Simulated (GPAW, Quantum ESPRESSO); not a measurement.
**B K-edge XANES of MgB2 (P6/mmm)**

Aim: the B K edge of MgB2 (P6/mmm) by two routes, a Lanczos recursion (XSpectra) and a sum over empty bands (GPAW), to see which features are robust.

Method: core-hole supercells, plane-wave PAW PBE (first program; GPAW 26.7.0 follows as the second), in Quantum ESPRESSO 7.5.

An experiment to compare with: “Measuring the Hole State Anisotropy in MgB2 by Electron Energy-Loss Spectroscopy” (2002, arxiv:cond-mat/0211295). The boron K-edge near-edge structure of individual grains in polycrystalline MgB2 was measured by electron energy-loss spectroscopy in two crystal orientations. The spectra were separated into polarised components and compared with multiple-scattering and density functional calculations to distinguish the in-plane and out-of-plane boron p hole states. It reports B K-edge features by EELS, polarised components separated from two orientations on single grains in polycrystalline bulk; the values are set beside the results at the end.

### Step 1. Starting point

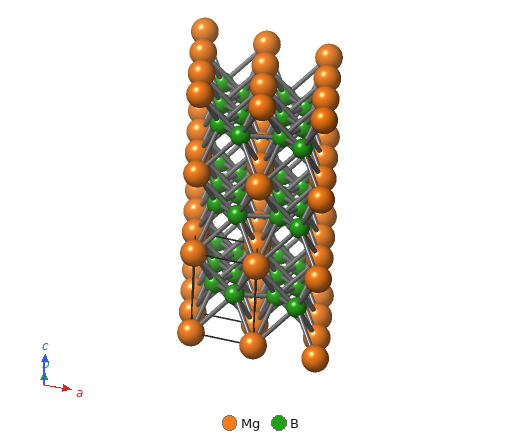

Start, viewed slightly off an axis; magnesium orange, boron green. 2×3×3 cells are drawn. Some periodic images of atoms are drawn too.

### Step 2. Ground state of the crystal (Quantum ESPRESSO)

The ground state comes first: it tells whether the system has a gap, which decides how the excited electron is treated.

scf.in

```
&control
   calculation='scf', prefix='x', pseudo_dir='../pp', outdir='tmp', tprnfor=.true.
/
&system
   ibrav=0, nat=3, ntyp=3, nbnd=12
   ecutwfc=58, ecutrho=430
   occupations='smearing', smearing='mv', degauss=0.015
/
&electrons
   conv_thr=3.0e-08, electron_maxstep=120
   mixing_beta=0.5
/
ATOMIC_SPECIES
Mg 1.0 Mg.pbe-spnl-kjpaw.UPF
B3 1.0 B.pbe-n-kjpaw.UPF
B 1.0 B.pbe-n-kjpaw.UPF
CELL_PARAMETERS angstrom
  3.08500000 0.00000000 0.00000000
  -1.54250000 2.67168837 0.00000000
  0.00000000 0.00000000 3.52300000
ATOMIC_POSITIONS crystal
Mg   0.00000000 0.00000000 0.00000000
B3   0.66666667 0.33333333 0.50000000
B    0.33333333 0.66666667 0.50000000
K_POINTS automatic
10 10 8 0 0 0
```

Mg.pbe-spnl-kjpaw.ld1.in

```
&input
   title='Mg', zed=12., rel=1, iswitch=3, dft='PBE',
   config='[Ne] 3s2.0 3p0 3d-1'
/
&inputp
   file_pseudopw='Mg.pbe-spnl-kjpaw.UPF', author='',
   lpaw=.true.,
   pseudotype=3,
   lloc=2,
   which_augfun='PSQ',
   rmatch_augfun_nc=.true.,
   nlcc=.true.,
   new_core_ps=.true.,
   rcore=0.5,
   tm=.true.,
   lgipaw_reconstruction=.true., use_paw_as_gipaw=.true.
/
5
2S  1  0  2.00  0.00  0.70  1.40  0.0
3S  2  0  2.00  0.00  0.70  1.40  0.0
2P  2  1  6.00  0.00  0.90  1.30  0.0
2P  2  1  0.00 -3.05  0.90  1.30  0.0
3D  3  2  0.00  1.00  1.20  1.20  0.0
```

B.pbe-n-kjpaw.ld1.in

```
&input
   title='B', zed=5., rel=1, iswitch=3, dft='PBE',
   config='[He] 2s2 2p1'
/
&inputp
   file_pseudopw='B.pbe-n-kjpaw.UPF', author='',
   lpaw=.true.,
   pseudotype=3,
   lloc=-1,
   rcloc=1.2,
   which_augfun='PSQ',
   rmatch_augfun_nc=.true.,
   nlcc=.true.,
   new_core_ps=.true.,
   rcore=0.9,
   tm=.true.,
   lgipaw_reconstruction=.true., use_paw_as_gipaw=.true.
/
4
2S  1  0  2.00  0.00  1.00  1.20  0.0
2S  1  0  0.00  3.00  1.00  1.20  0.0
2P  2  1  1.00  0.00  1.00  1.40  0.0
2P  2  1  0.00  1.50  1.00  1.40  0.0
```

The run is started by

```sh
$ OMP_NUM_THREADS=1 mpirun --oversubscribe --bind-to none -np 4 pw.x -nk 4 -in scf.in > scf.out
```

What it wrote:

```text
     [... banner and references ...]
using ibrav=0 with symmetry is DISCOURAGED, use correct ibrav instead

     G-vector sticks info
     --------------------

     Using Slab Decomposition

     bravais-lattice index     =            0
     lattice parameter (alat)  =       5.8298  a.u.
     unit-cell volume          =     195.9522 (a.u.)^3
     number of atoms/cell      =            3
     number of atomic types    =            3
     number of electrons       =        16.00
     number of Kohn-Sham states=           12
     kinetic-energy cutoff     =      58.0000  Ry
     charge density cutoff     =     430.0000  Ry
     scf convergence threshold =      3.0E-08
     mixing beta               =       0.5000
     number of iterations used =            8  plain     mixing
     Exchange-correlation= SLA  PW   PBX  PBC
                           (   1   4   3   4   0   0   0)

     celldm(1)=   5.829805  celldm(2)=   0.000000  celldm(3)=   0.000000
     celldm(4)=   0.000000  celldm(5)=   0.000000  celldm(6)=   0.000000

     crystal axes: (cart. coord. in units of alat)
               a(1) = (   1.000000   0.000000   0.000000 )
               a(2) = (  -0.500000   0.866025   0.000000 )
               a(3) = (   0.000000   0.000000   1.141977 )

     reciprocal axes: (cart. coord. in units 2 pi/alat)
               b(1) = (  1.000000  0.577350 -0.000000 )
               b(2) = (  0.000000  1.154701  0.000000 )
               b(3) = (  0.000000 -0.000000  0.875674 )

     PseudoPot. #1 for Mg:     Pseudo is Projector augmented-wave + core cor, Zval = 10.0

     ../pp/B.pbe-n-kjpaw.UPF
     Pseudo is Projector augmented-wave + core cor, Zval =  3.0
     Shape of augmentation charge: PSQ
     Using radial grid of 1059 points,  4 beta functions with:
                l(1) =   0
                l(2) =   0
                l(3) =   1
                l(4) =   1
     Q(r) pseudized with 0 coefficients

     ../pp/B.pbe-n-kjpaw.UPF
     Pseudo is Projector augmented-wave + core cor, Zval =  3.0
     Shape of augmentation charge: PSQ
     Using radial grid of 1059 points,  4 beta functions with:
                l(1) =   0
                l(2) =   0
                l(3) =   1
                l(4) =   1
     Q(r) pseudized with 0 coefficients

     atomic species   valence    mass     pseudopotential
     Mg               10.00     1.00000     Mg( 1.00)
     B3                3.00     1.00000     B ( 1.00)
     B                 3.00     1.00000     B ( 1.00)

     12 Sym. Ops. (no inversion) found

   Cartesian axes

     site n.     atom                  positions (alat units)
         1        Mg     tau(   1) = (   0.0000000   0.0000000   0.0000000  )
         2        B3     tau(   2) = (   0.5000000   0.2886751   0.5709887  )
         3        B      tau(   3) = (  -0.0000000   0.5773503   0.5709887  )

     number of k points=    70  Marzari-Vanderbilt smearing, width (Ry)=  0.0150
                       cart. coord. in units 2pi/alat
        k(    1) = (   0.0000000   0.0000000   0.0000000), wk =   0.0025000
        k(    2) = (   0.0000000   0.0000000   0.1094593), wk =   0.0050000
        k(    3) = (   0.0000000   0.0000000   0.2189185), wk =   0.0050000
        k(    4) = (   0.0000000   0.0000000   0.3283778), wk =   0.0050000
        k(    5) = (   0.0000000   0.0000000  -0.4378371), wk =   0.0025000
[...]
k(   68) = (   0.3000000   0.5196152   0.2189185), wk =   0.0300000
        k(   69) = (   0.3000000   0.5196152   0.3283778), wk =   0.0300000
        k(   70) = (   0.3000000   0.5196152  -0.4378371), wk =   0.0150000

     Dense  grid:    29509 G-vectors     FFT dimensions: (  40,  40,  45)

     Smooth grid:    11775 G-vectors     FFT dimensions: (  30,  30,  36)

     Initial potential from superposition of free atoms

     starting charge      15.9985, renormalised to      16.0000
[...]
ethr =  3.31E-07,  avg # of iterations =  2.3

     total energy              =    -164.34293316 Ry
     estimated scf accuracy    <       0.00002742 Ry

     iteration #  6     ecut=    58.00 Ry     beta= 0.50
     Davidson diagonalization with overlap
     ethr =  1.71E-07,  avg # of iterations =  2.0

     total energy              =    -164.34293774 Ry
     estimated scf accuracy    <       0.00000021 Ry

     iteration #  7     ecut=    58.00 Ry     beta= 0.50
     Davidson diagonalization with overlap
     ethr =  1.32E-09,  avg # of iterations =  4.0

     total energy              =    -164.34293779 Ry
     estimated scf accuracy    <       0.00000010 Ry

     iteration #  8     ecut=    58.00 Ry     beta= 0.50
     Davidson diagonalization with overlap
     ethr =  6.55E-10,  avg # of iterations =  2.0

     End of self-consistent calculation

          k = 0.0000 0.0000 0.0000 (  1463 PWs)   bands (ev):

   -66.1842 -32.9211 -32.9211 -32.9079  -3.4137   6.0671   9.3621   9.3621
    10.6560  15.3127  15.3127  17.0720

          k = 0.0000 0.0000 0.1095 (  1456 PWs)   bands (ev):

   -66.1841 -32.9211 -32.9211 -32.9089  -3.2793   5.1008   9.4132   9.4132
    11.9383  15.3576  15.3576  17.0517

          k = 0.0000 0.0000 0.2189 (  1456 PWs)   bands (ev):

   -66.1840 -32.9209 -32.9209 -32.9116  -2.9030   3.4856   9.5417   9.5417
    14.4906  15.4715  15.4715  17.0027

          k = 0.0000 0.0000 0.3284 (  1450 PWs)   bands (ev):

   -66.1839 -32.9207 -32.9207 -32.9142  -2.4044   2.1443   9.6780   9.6780
    15.5943  15.5943  16.9533  17.2952

          k = 0.0000 0.0000-0.4378 (  1468 PWs)   bands (ev):

   -66.1839 -32.9207 -32.9207 -32.9154  -2.1282   1.5779   9.7369   9.7369
    15.6483  15.6483  16.9328  18.8382

          k = 0.0000 0.1155 0.0000 (  1451 PWs)   bands (ev):

[...]
k = 0.0000 0.1155-0.4378 (  1456 PWs)   bands (ev):

[...]
k = 0.0000 0.2309-0.4378 (  1464 PWs)   bands (ev):

[...]
k = 0.0000 0.3464-0.4378 (  1458 PWs)   bands (ev):

[...]
k = 0.0000 0.4619-0.4378 (  1468 PWs)   bands (ev):

[...]
k = 0.0000-0.5774 0.0000 (  1472 PWs)   bands (ev):

[...]
k = 0.0000-0.5774 0.1095 (  1462 PWs)   bands (ev):

[...]
k = 0.0000-0.5774 0.2189 (  1456 PWs)   bands (ev):

[...]
k = 0.0000-0.5774 0.3284 (  1462 PWs)   bands (ev):

[...]
k = 0.0000-0.5774-0.4378 (  1476 PWs)   bands (ev):

[...]
k = 0.2000 0.4619-0.4378 (  1472 PWs)   bands (ev):

[...]
k = 0.2000 0.5774-0.4378 (  1470 PWs)   bands (ev):

[...]
k = 0.3000 0.5196 0.1095 (  1467 PWs)   bands (ev):

[...]
k = 0.3000 0.5196 0.2189 (  1467 PWs)   bands (ev):

   -66.1804 -32.9514 -32.9440 -32.9048   1.4004   2.6588   3.7737   7.8770
     9.2177  14.3801  17.9901  18.4858

          k = 0.3000 0.5196 0.3284 (  1463 PWs)   bands (ev):

   -66.1803 -32.9511 -32.9437 -32.9071   1.7573   2.9869   4.0198   6.7364
     8.1098  13.2090  19.5247  19.8668

          k = 0.3000 0.5196-0.4378 (  1474 PWs)   bands (ev):

   -66.1803 -32.9510 -32.9437 -32.9081   1.9385   3.1510   4.1323   6.2812
     7.6759  12.7849  19.7595  20.2561

     the Fermi energy is     9.0461 ev

!    total energy              =    -164.34293781 Ry
     total all-electron energy =      -500.091901 Ry
     estimated scf accuracy    <          1.8E-09 Ry
     smearing contrib. (-TS)   =      -0.00025551 Ry
     internal energy E=F+TS    =    -164.34268231 Ry

     The total energy is F=E-TS. E is the sum of the following terms:
     one-electron contribution =     -90.09388106 Ry
     hartree contribution      =      48.53526551 Ry
     xc contribution           =     -23.53949325 Ry
     ewald contribution        =     -73.85592402 Ry
     one-center paw contrib.   =     -25.38864947 Ry

     convergence has been achieved in   8 iterations

     Forces acting on atoms (cartesian axes, Ry/au):

     atom    1 type  1   force =    -0.00000000   -0.00000000    0.00000000
     atom    2 type  2   force =     0.00000000    0.00000000    0.00000000
     atom    3 type  3   force =    -0.00000000   -0.00000000    0.00000000

     Total force =     0.000000     Total SCF correction =     0.000000

     XML data file, charge density, pseudopotentials, collected wavefunctions

=------------------------------------------------------------------------------=
   JOB DONE.
=------------------------------------------------------------------------------=
```

Wall time 5.8 s (4 MPI ranks of Arm Neoverse V1, shared host); peak memory 0.07 GiB.

Absorbing atoms carry a label of their own (element plus a letter or digit), as the spectrum program needs them as separate species.

The mesh shows no gap, so the system is treated as a metal and the core electron is put at the Fermi level (neutral cell).

### Step 3. Spectrum without a core hole, B atom 2 (Quantum ESPRESSO)

This cheap baseline ignores the attraction of the hole: it shows the absorber's empty states as they are in the ground state.

The absorber has 3 B at 1.78 Å (trigonal planar, site symmetry -6m2).

xspectra.in

```
&input_xspectra
   calculation='xanes_dipole', edge='K'
   prefix='x', outdir='tmp', xiabs=2, xe0=9.0461
   xonly_plot=.false., x_save_file='xanes.sav'
   xniter=3000, xcheck_conv=20, xerror=0.005
   xcoordcrys=.false., xepsilon(1)=1, xepsilon(2)=0, xepsilon(3)=0
/
&plot
   xnepoint=413, xemin=-10, xemax=45, terminator=.true., cut_occ_states=.true.
   xgamma=0.4
/
&pseudos
   filecore='../B.wfc'
/
&cut_occ
   cut_desmooth=0.1, cut_stepl=0.05, cut_stepu=0.05, cut_ierror=1e-5
/
11 11 8 0 0 0
```

The run is started by

```sh
$ OMP_NUM_THREADS=1 mpirun --oversubscribe --bind-to none -np 4 xspectra.x -nk 4 -in xspectra.in > xspectra.out
```

What it wrote:

```text
     [... banner and references ...]
Reading input_file

     calculation: xanes_dipole

     xepsilon  [cartesian coordinates]:   1.000000   0.000000   0.000000

     xonly_plot: FALSE
        => complete calculation: Lanczos + spectrum plot

     filecore (core-wavefunction file): ../B.wfc

     main plot parameters:
        cut_occ_states: TRUE
        gamma_mode:  constant
        -> using xgamma [eV]:  0.40
        xemin [eV]: -10.00
        xemax [eV]:  45.00
        xnepoint:  413
        xe0 [eV]:   9.046100 (energy zero read in input file)

[...]
Results of STEP 1 successfully written in x_save_file
     x_save_file name:
     ->  xanes.sav
     x_save_file version:  2

     ... End STEP 1 ...

     ... Begin STEP 2 ...

     The spectrum is calculated using the following parameters:
        xe0 [eV]:    9.0461
        the occupied states are elimintate from the spectrum
        xemin [eV]: -10.00
        xemax [eV]:  45.00
        xnepoint:  413
        constant broadening parameter [eV]:    0.400
        Core level energy [eV]:  -188.0
         (from electron binding energy of neutral atoms in X-ray data booklet)

     Cross-section successfully written in xanes.dat

     ... End STEP 2 ...

                                END JOB XSpectra
```

Elapsed: 96 s, on 4 MPI ranks; peak memory 0.11 GiB; 6.3 min of CPU time.

The B K spectrum, B atom 2, no core hole (energy from the energy zero of the input (xe0, at the border of filled and empty states); intensity scaled to a mean of 1 over the first 20 eV; the points at xe0, where the cut of filled states can leave a spike, are interpolated; polarised curves are means over the symmetry-equivalent atoms):

```csv
E (eV),isotropic,ε ⊥ c,ε ∥ c
-2.0,0.03,0.03,0.05
-0.5,0.12,0.10,0.17
1.0,0.30,0.13,0.65
2.5,0.33,0.09,0.79
4.0,0.39,0.17,0.84
5.5,0.63,0.47,0.93
7.0,0.99,0.92,1.11
8.5,1.06,0.96,1.24
10.0,1.00,0.89,1.23
11.5,1.13,0.97,1.44
13.0,1.43,1.39,1.49
14.5,1.31,1.60,0.74
16.0,1.63,1.86,1.17
17.5,1.85,2.44,0.66
19.0,1.07,1.30,0.59
20.5,0.88,0.80,1.03
22.0,1.13,0.85,1.69
23.5,0.91,0.68,1.37
25.0,0.60,0.62,0.55
26.5,0.44,0.48,0.35
28.0,0.52,0.54,0.49
29.5,0.63,0.73,0.44
31.0,0.77,0.89,0.53
```

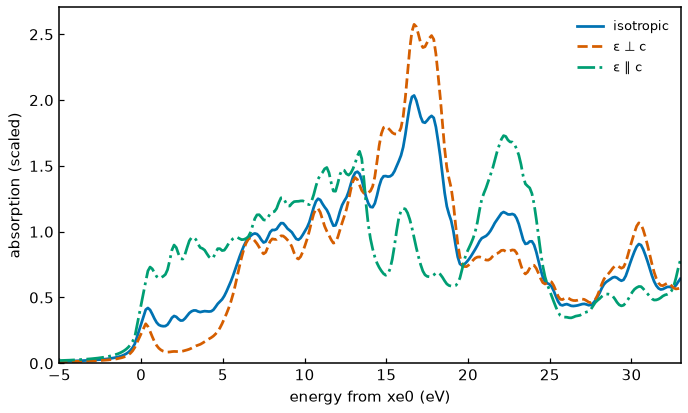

The B K edge, B atom 2, no core hole: main maxima at 13.2, 16.7 and 17.8 eV.

Main maxima below 24 eV (height): 0.4 eV (0.42), 8.6 eV (1.06), 10.8 eV (1.25), 13.2 eV (1.46), 16.7 eV (2.04), 17.8 eV (1.88) and 22.2 eV (1.15). A K edge sees empty p states on the absorber.

### Step 4. Another broadening

The final state's lifetime shortens with energy, so measured features broaden above the edge; the saved Lanczos coefficients are redrawn with a width that grows.

xspectra_plot.in

```
&input_xspectra
   calculation='xanes_dipole', edge='K'
   prefix='x', outdir='tmp', xiabs=2, xe0=9.0461
   xonly_plot=.true., x_save_file='xanes.sav'
   xniter=3000, xcheck_conv=20, xerror=0.005
   xcoordcrys=.false., xepsilon(1)=1, xepsilon(2)=0, xepsilon(3)=0
/
&plot
   xnepoint=413, xemin=-10, xemax=45, terminator=.true., cut_occ_states=.true.
   gamma_mode='variable', gamma_energy(1)=4, gamma_energy(2)=25, gamma_value(1)=0.3, gamma_value(2)=2.5
/
&pseudos
   filecore='../B.wfc'
/
&cut_occ
   cut_desmooth=0.1, cut_stepl=0.05, cut_stepu=0.05, cut_ierror=1e-5
/
11 11 8 0 0 0
```

The run is started by

```sh
$ OMP_NUM_THREADS=1 xspectra.x -in xspectra_plot.in > xspectra_plot.out
```

What it wrote:

```text
     [... banner and references ...]
Reading input_file
     -------------------------------------------------------------------------

     calculation: xanes_dipole

     xonly_plot: TRUE
        => only the spectrum plot

     main plot parameters:
        cut_occ_states: TRUE
        gamma_mode:  variable
        -> first, constant up to point ( 4.00, 0.30) [eV]
        -> then, linear up to point (25.00, 2.50) [eV]
        -> finally, constant up to xemax
        xemin [eV]: -10.00
        xemax [eV]:  45.00
        xnepoint:  413
[...]
xemin [eV]: -10.00
        xemax [eV]:  45.00
        xnepoint:  413
        energy-dependent broadening parameter:
         -> first, constant up to point ( 4.00, 0.30) [eV]
         -> then, linear up to point (25.00, 2.50) [eV]
         -> finally, constant up to xemax
        Core level energy [eV]:  -188.0
         (from electron binding energy of neutral atoms in X-ray data booklet)

     Cross-section successfully written in xanes.dat

     -------------------------------------------------------------------------
                                END JOB XSpectra
     -------------------------------------------------------------------------
[key lines of the parts left out:]
Fermi level [eV]:   9.3621
```

The job ended after 18 s (1 MPI rank; peak memory 0.1 GiB).

With a Lorentzian half width 0.3 eV up to 4 eV, rising linearly to 2.5 eV at 25 eV, the maxima are 0.4 eV (0.51), 2.0 eV (0.41), 3.2 eV (0.44) and 16.7 eV (1.56).

### Step 5. Supercell without a hole, the energy reference (Quantum ESPRESSO)

The photon energy needs a difference of total energies, so the cell and mesh of the coming hole run are first run without a hole.

scf.in

```
&control
   calculation='scf', prefix='x', pseudo_dir='../pp', outdir='tmp', tprnfor=.true.
/
&system
   ibrav=0, nat=27, ntyp=2, nbnd=89
   ecutwfc=58, ecutrho=430
   occupations='smearing', smearing='mv', degauss=0.015
/
&electrons
   conv_thr=2.7e-07, electron_maxstep=120
   mixing_beta=0.5
/
ATOMIC_SPECIES
Mg 1.0 Mg.pbe-spnl-kjpaw.UPF
B 1.0 B.pbe-n-kjpaw.UPF
CELL_PARAMETERS angstrom
  -4.62750000 2.67168837 -3.52300000
  -4.62750000 -2.67168837 3.52300000
  0.00000000 5.34337674 3.52300000
ATOMIC_POSITIONS crystal
Mg   0.00000000 0.00000000 0.00000000
Mg   0.33333333 0.33333333 0.00000000
Mg   0.33333333 0.00000000 0.33333333
Mg   0.66666667 0.66666667 0.00000000
Mg   0.00000000 0.66666667 0.33333333
Mg   0.66666667 0.33333333 0.33333333
Mg   0.00000000 0.33333333 0.66666667
Mg   0.66666667 0.00000000 0.66666667
Mg   0.33333333 0.66666667 0.66666667
B    0.72222222 0.94444444 0.27777778
B    0.05555556 0.27777778 0.27777778
B    0.05555556 0.94444444 0.61111111
B    0.38888889 0.61111111 0.27777778
B    0.72222222 0.61111111 0.61111111
B    0.38888889 0.27777778 0.61111111
B    0.72222222 0.27777778 0.94444444
B    0.38888889 0.94444444 0.94444444
B    0.05555556 0.61111111 0.94444444
B    0.94444444 0.05555556 0.38888889
B    0.27777778 0.38888889 0.38888889
B    0.27777778 0.05555556 0.72222222
B    0.61111111 0.72222222 0.38888889
B    0.94444444 0.72222222 0.72222222
B    0.61111111 0.38888889 0.72222222
B    0.94444444 0.38888889 0.05555556
B    0.61111111 0.05555556 0.05555556
B    0.27777778 0.72222222 0.05555556
K_POINTS automatic
4 4 4 0 0 0
```

The run is started by

```sh
$ OMP_NUM_THREADS=1 mpirun --oversubscribe --bind-to none -np 4 pw.x -nk 4 -in scf.in > scf.out
```

What it wrote:

```text
     [... banner and references ...]
[banner, memory and clock lines left out]
Found identity + (  0.3333  0.3333  0.0000) symmetry
     This is a supercell, fractional translations are disabled
     using ibrav=0 with symmetry is DISCOURAGED, use correct ibrav instead

     G-vector sticks info

     bravais-lattice index     =            0
     lattice parameter (alat)  =      12.0947  a.u.
     unit-cell volume          =    1763.5701 (a.u.)^3
[...]
atom    1 type  1   force =    -0.00000000    0.00000000   -0.00000000
     atom    2 type  1   force =     0.00001440    0.00000000    0.00000000
     atom    3 type  1   force =     0.00000720   -0.00001247   -0.00000000
[...]
atom   26 type  2   force =     0.00000540   -0.00000312   -0.00030134
     atom   27 type  2   force =     0.00000000   -0.00008906   -0.00015490

     Total force =     0.001058     Total SCF correction =     0.000040

     XML data file, charge density, pseudopotentials, collected wavefunctions
[key lines of the parts left out:]
!    total energy              =   -1479.07914679 Ry
the Fermi energy is     8.8804 ev
convergence has been achieved in  10 iterations
```

The job ended after 2.1 min (4 MPI ranks; peak memory 0.42 GiB).

Reference energy: -61236.773 eV with the cores included.

(Continued in part 2 of 5.)

[Banner, clock and machine lines of the logs are left out without a mark of their own.]

[Logs are printed without paths, hosts, clocks, repeated set-up lines and the standing remarks that a program may print on its own settings, such as how far it seeks lower states.]

[Hosts, paths, dates, database ids (printed as entryN), source tags and the programs' standing remarks are cut or masked in the printed files.]

[Lists of maxima count a maximum above −3 eV only where it reaches 4 % of the highest in the window and stands out from its surroundings by 2 % of it (1.5 % where it reaches 55 %); shoulders and weaker maxima are passed over, and of the rest the first, up to two pre-edge ones and the few strongest are named.]
